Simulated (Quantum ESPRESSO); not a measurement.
# Collinear magnetic orders of SrMn2As2 with Quantum ESPRESSO

Does SrMn2As2 prefer parallel or opposed moments, or none?

Calculated with Quantum ESPRESSO 7.5; PBE; plane waves with GBRV 1.5 PBE potentials, no spin-orbit coupling.

**Measured values to reproduce.**

For SrMn2As2, trigonal, corrugated honeycomb Mn layers (Sn-flux-grown single crystal, equal domain populations assumed, 5 K), “Collinear antiferromagnetism in trigonal SrMn2As2 revealed by single-crystal neutron diffraction” (2016, arxiv:1605.02004) gives, by single-crystal neutron diffraction: moment (ordered moment per Mn, in the ab plane) 3.6 ± 0.2 μB [depends on averaging over magnetic domains with moments taken along high-symmetry …].

## Step 1: Set-up

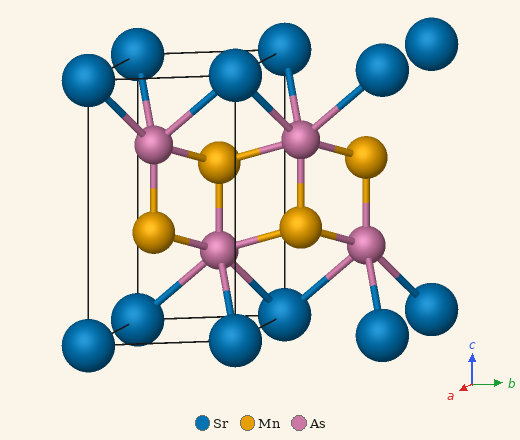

The cell as given, slightly off an axis (strontium blue, manganese orange, arsenic pink). 1×2×1 cells are drawn. Bonds to atoms that aren't drawn are left out. Some periodic images of atoms are drawn too.

The cell comes from Materials Project 2023-11-01, a database of computed structures, and need not be the stable phase.

## Step 2: Start 1: ferro ++

The signs are those of the starting moments on the seeded atoms, the atoms that are given a moment.

pw.in reads:

```
&CONTROL
  calculation = 'scf'
  prefix = 'pwscf'
  outdir = './tmp'
  pseudo_dir = './pseudo'
  disk_io = 'nowf'
/
&SYSTEM
  ibrav = 0
  celldm(1) = 8
  nat = 5
  ntyp = 3
  ecutwfc = 40
  ecutrho = 280
  nbnd = 38
  occupations = 'smearing'
  smearing = 'fd'
  degauss = 0.00367493
  nspin = 2
  starting_magnetization(1) = 0
  starting_magnetization(2) = 0.2333
  starting_magnetization(3) = 0
/
&ELECTRONS
  conv_thr = 1d-08
  electron_maxstep = 150
  mixing_beta = 0.3
/
ATOMIC_SPECIES
Sr     87.6200 sr_pbe_v1.uspp.F.UPF
Mn     54.9380 mn_pbe_v1.5.uspp.F.UPF
As     74.9216 as_pbe_v1.uspp.F.UPF
CELL_PARAMETERS alat
   0.9628886845732    0.0000000000000    0.0000000000000
  -0.4814443422984    0.8338860618582    0.0000000000000
   0.0000000000000    0.0000000000000    1.7365324055280
ATOMIC_POSITIONS crystal
Sr      0.0000000000    0.0000000000    0.0000000000
Mn      0.6666666700    0.3333333300    0.3876830000
Mn      0.3333333300    0.6666666700    0.6123170000
As      0.6666666700    0.3333333300    0.7179570000
As      0.3333333300    0.6666666700    0.2820430000
K_POINTS automatic
10 10 4 0 0 0
```

Started as:

```sh
OMP_NUM_THREADS=1 mpirun -n 4 pw.x -nk 4 -in pw.in > pw.out
```

What it wrote:

```text
Program PWSCF v.7.5 starts

     Message from routine setup:
     using ibrav=0 with symmetry is DISCOURAGED, use correct ibrav instead

     K-points division:     npool     =       4
     Subspace diagonalization in iterative solution of the eigenvalue problem:

     G-vector sticks info
     --------------------
     sticks:   dense  smooth     PW     G-vecs:    dense   smooth      PW
     Sum        1147     649    199                56575    24427    3949

     Using Slab Decomposition

     bravais-lattice index     =            0
     lattice parameter (alat)  =       8.0000  a.u.
     unit-cell volume          =     713.8972 (a.u.)^3
     number of atoms/cell      =            5
     number of atomic types    =            3
     number of electrons       =        50.00
     number of Kohn-Sham states=           38
     kinetic-energy cutoff     =      40.0000  Ry
     charge density cutoff     =     280.0000  Ry
     scf convergence threshold =      1.0E-08
     mixing beta               =       0.3000
     number of iterations used =            8  plain     mixing
     Exchange-correlation= SLA  PW   PBE  PBE
                           (   1   4   3   4   0   0   0)

     celldm(1)=   8.000000  celldm(2)=   0.000000  celldm(3)=   0.000000
     celldm(4)=   0.000000  celldm(5)=   0.000000  celldm(6)=   0.000000

     crystal axes: (cart. coord. in units of alat)
               a(1) = (   0.962889   0.000000   0.000000 )
               a(2) = (  -0.481444   0.833886   0.000000 )
               a(3) = (   0.000000   0.000000   1.736532 )

     reciprocal axes: (cart. coord. in units 2 pi/alat)
               b(1) = (  1.038542  0.599602 -0.000000 )
               b(2) = (  0.000000  1.199205  0.000000 )
               b(3) = (  0.000000 -0.000000  0.575860 )

     PseudoPot. # 1 for Sr read from file:
     sr_pbe_v1.uspp.F.UPF
     Pseudo is Ultrasoft + core correction, Zval = 10.0
     Generated by new atomic code, or converted to UPF format
     Using radial grid of  883 points,  6 beta functions with:
                l(1) =   0
                l(2) =   0
                l(3) =   1
                l(4) =   1
                l(5) =   2
                l(6) =   2
     Q(r) pseudized with  6 coefficients,  rinner =    1.400   1.400   1.400
                                                       1.400   1.400

     PseudoPot. # 2 for Mn read from file:
     mn_pbe_v1.5.uspp.F.UPF
     Pseudo is Ultrasoft + core correction, Zval = 15.0
     Generated by new atomic code, or converted to UPF format
     Using radial grid of  859 points,  6 beta functions with:
                l(1) =   0
                l(2) =   0
                l(3) =   1
                l(4) =   1
                l(5) =   2
                l(6) =   2
     Q(r) pseudized with  8 coefficients,  rinner =    0.950   0.950   0.950
                                                       0.950   0.950

     PseudoPot. # 3 for As read from file:
     as_pbe_v1.uspp.F.UPF
     Pseudo is Ultrasoft + core correction, Zval =  5.0
     Generated by new atomic code, or converted to UPF format
     Using radial grid of  875 points,  6 beta functions with:
                l(1) =   0
                l(2) =   0
                l(3) =   1
                l(4) =   1
                l(5) =   2
                l(6) =   2
     Q(r) pseudized with  8 coefficients,  rinner =    1.300   1.300   1.300
                                                       1.300   1.300

     atomic species   valence    mass     pseudopotential
     Sr               10.00    87.62000     Sr( 1.00)
     Mn               15.00    54.93800     Mn( 1.00)
     As                5.00    74.92160     As( 1.00)

     Starting magnetic structure
     atomic species   magnetization
     Sr              0.000
     Mn              0.233
     As              0.000

     12 Sym. Ops., with inversion, found

   Cartesian axes

     site n.     atom                  positions (alat units)
         1        Sr     tau(   1) = (   0.0000000   0.0000000   0.0000000  )
         2        Mn     tau(   2) = (   0.4814443   0.2779620   0.6732241  )
         3        Mn     tau(   3) = (  -0.0000000   0.5559240   1.0633083  )
         4        As     tau(   4) = (   0.4814443   0.2779620   1.2467556  )
         5        As     tau(   5) = (  -0.0000000   0.5559240   0.4897768  )

     number of k points=    50  Fermi-Dirac smearing, width (Ry)=  0.0037
                       cart. coord. in units 2pi/alat
        k(    1) = (   0.0000000   0.0000000   0.0000000), wk =   0.0025000
        k(    2) = (   0.0000000   0.0000000   0.1439651), wk =   0.0050000
        k(    3) = (   0.0000000   0.0000000  -0.2879301), wk =   0.0025000
        k(    4) = (   0.0000000   0.1199205   0.0000000), wk =   0.0150000
        k(    5) = (   0.0000000   0.1199205   0.1439651), wk =   0.0150000
        [... 45 further k-points ...]

     Dense  grid:    56575 G-vectors     FFT dimensions: (  45,  45,  75)

     Smooth grid:    24427 G-vectors     FFT dimensions: (  32,  32,  60)

     Check: negative core charge=   -0.000020
     Generating pointlists ...
     new r_m :   0.3056 (alat units)  2.4450 (a.u.) for type    1
     new r_m :   0.2366 (alat units)  1.8927 (a.u.) for type    2
     new r_m :   0.2366 (alat units)  1.8927 (a.u.) for type    3

     Initial potential from superposition of free atoms

     starting charge      48.9657, renormalised to      50.0000

     negative rho (up, down):  3.229E-02 3.230E-02
     Starting wfcs are   47 randomized atomic wfcs

     Self-consistent Calculation

     iteration #  1     ecut=    40.00 Ry     beta= 0.30
     Davidson diagonalization with overlap
     ethr =  1.00E-02,  avg # of iterations =  2.9

     negative rho (up, down):  3.205E-02 3.207E-02

     total energy              =    -572.96784774 Ry
     estimated scf accuracy    <       1.38110061 Ry

     total magnetization       =     5.98 Bohr mag/cell
     absolute magnetization    =     6.26 Bohr mag/cell

     iteration #  2     ecut=    40.00 Ry     beta= 0.30
     Davidson diagonalization with overlap
     ethr =  2.76E-03,  avg # of iterations =  2.2

     negative rho (up, down):  3.203E-02 3.206E-02

     total energy              =    -573.07814657 Ry
     estimated scf accuracy    <       1.06662726 Ry

     total magnetization       =     5.32 Bohr mag/cell
     absolute magnetization    =     6.04 Bohr mag/cell

     iteration #  3     ecut=    40.00 Ry     beta= 0.30
     Davidson diagonalization with overlap
     ethr =  2.13E-03,  avg # of iterations =  1.3

     negative rho (up, down):  3.208E-02 3.212E-02

     total energy              =    -573.23234756 Ry
     estimated scf accuracy    <       0.31806583 Ry

     total magnetization       =     6.30 Bohr mag/cell
     absolute magnetization    =     6.72 Bohr mag/cell

     [... further iterations left out ...]

     iteration # 11     ecut=    40.00 Ry     beta= 0.30
     Davidson diagonalization with overlap
     ethr =  4.02E-09,  avg # of iterations =  4.5

     negative rho (up, down):  3.261E-02 3.273E-02

     total energy              =    -573.26894112 Ry
     estimated scf accuracy    <       0.00000032 Ry

     total magnetization       =     5.89 Bohr mag/cell
     absolute magnetization    =     6.50 Bohr mag/cell

     iteration # 12     ecut=    40.00 Ry     beta= 0.30
     Davidson diagonalization with overlap
     ethr =  6.36E-10,  avg # of iterations =  3.8

     negative rho (up, down):  3.262E-02 3.273E-02

     total energy              =    -573.26894153 Ry
     estimated scf accuracy    <       0.00000011 Ry

     total magnetization       =     5.89 Bohr mag/cell
     absolute magnetization    =     6.50 Bohr mag/cell

     iteration # 13     ecut=    40.00 Ry     beta= 0.30
     Davidson diagonalization with overlap
     ethr =  2.11E-10,  avg # of iterations =  2.2

     negative rho (up, down):  3.262E-02 3.273E-02

     total energy              =    -573.26894166 Ry
     estimated scf accuracy    <       0.00000004 Ry

     total magnetization       =     5.89 Bohr mag/cell
     absolute magnetization    =     6.50 Bohr mag/cell

     iteration # 14     ecut=    40.00 Ry     beta= 0.30
     Davidson diagonalization with overlap
     ethr =  7.47E-11,  avg # of iterations =  2.5

     negative rho (up, down):  3.261E-02 3.273E-02

     Magnetic moment per site  (integrated on atomic sphere of radius R)
     atom   1 (R=0.306)  charge=  8.1444  magn=  0.0119
     atom   2 (R=0.237)  charge= 13.0967  magn=  2.7837
     atom   3 (R=0.237)  charge= 13.0967  magn=  2.7837
     atom   4 (R=0.237)  charge=  2.6999  magn= -0.0942
     atom   5 (R=0.237)  charge=  2.6999  magn= -0.0942

     End of self-consistent calculation

     Number of k-points >= 100: set verbosity='high' to print the bands.

     the Fermi energy is     9.6718 ev

!    total energy              =    -573.26894177 Ry
     estimated scf accuracy    <          4.1E-09 Ry
     smearing contrib. (-TS)   =      -0.00275706 Ry
     internal energy E=F+TS    =    -573.26618470 Ry

     The total energy is F=E-TS. E is the sum of the following terms:
     one-electron contribution =    -358.83104533 Ry
     hartree contribution      =     196.60866085 Ry
     xc contribution           =    -134.80063036 Ry
     ewald contribution        =    -276.24316987 Ry

     total magnetization       =     5.89 Bohr mag/cell
     absolute magnetization    =     6.50 Bohr mag/cell

     convergence has been achieved in  14 iterations

=------------------------------------------------------------------------------=
   JOB DONE.
=------------------------------------------------------------------------------=
```

The job ended after 49 s (4 MPI ranks of Intel Xeon Platinum 8559C (Emerald Rapids), shared host; peak memory 0.74 GiB).

Spin moment in the atom's sphere by atom:

| atom | spin moment in the atom's sphere (μB) |
| --- | --- |
| Sr1 | 0.01 |
| Mn2 | 2.78 |
| Mn3 | 2.78 |
| As4 | -0.09 |
| As5 | -0.09 |

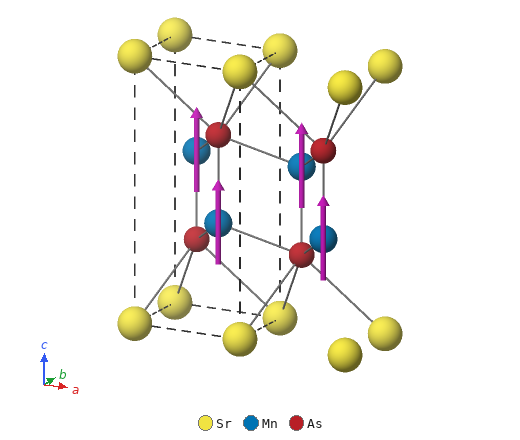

Spin moment in the atom's sphere as arrows, the longest 2.78 μB. Up and down stand for the sign. Arrows give size and sign along the axis of quantisation, drawn up and down the page. Bonds to atoms that aren't drawn are left out. 2×1×1 cells are drawn. Some periodic images of atoms are drawn too.

Read from the output:

```
smearing term TS       : 0.03751 eV
magnetization          : 5.891 μB
absolute magnetization : 6.498 μB
final state            : ferromagnetic
```

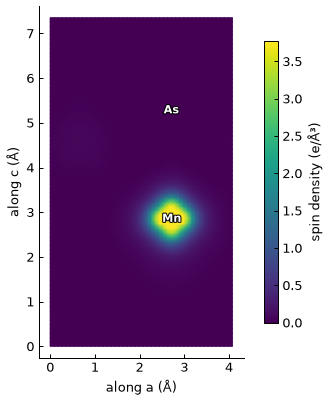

Spin density in the ac plane at fractional y = 0.333, with atoms of Mn and As within 0.2 Å of it.

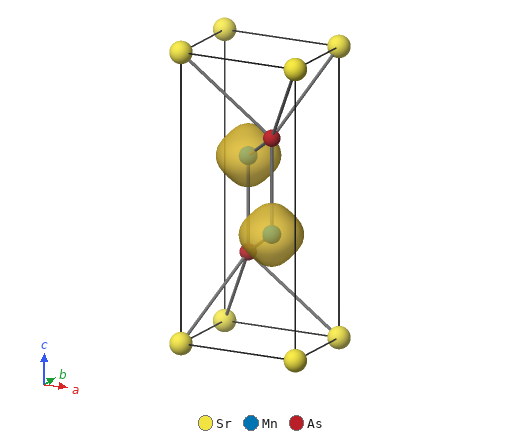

Surface of spin density = 0.31 e/Å³, which holds about 70 % of the integral of its size. Bonds to atoms that aren't drawn are left out.

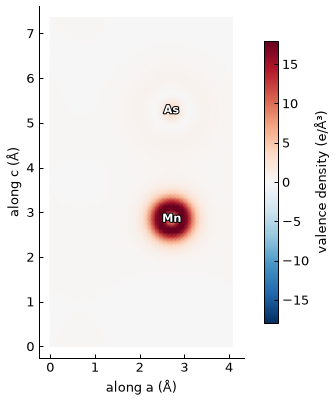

Valence density in the ac plane at fractional y = 0.333, with atoms of Mn and As within 0.2 Å of it. It is the smooth field of the valence electrons, not physical close to the nuclei.

[end of part 1 of 3]

[Logs and program files are shortened in this print: banners, set-up blocks, solver, clock and traceback lines can be left out without a mark of their own.]

[Logs are printed without paths, hosts, clocks, repeated set-up lines and the standing remarks that a program may print on its own settings, such as how far it seeks lower states.]

[Hosts, paths, dates, database ids (printed as entryN), source tags and the programs' standing remarks are cut or masked in the printed files.]

[Where a cell is said to come from a database of computed structures, the database is the Materials Project.]
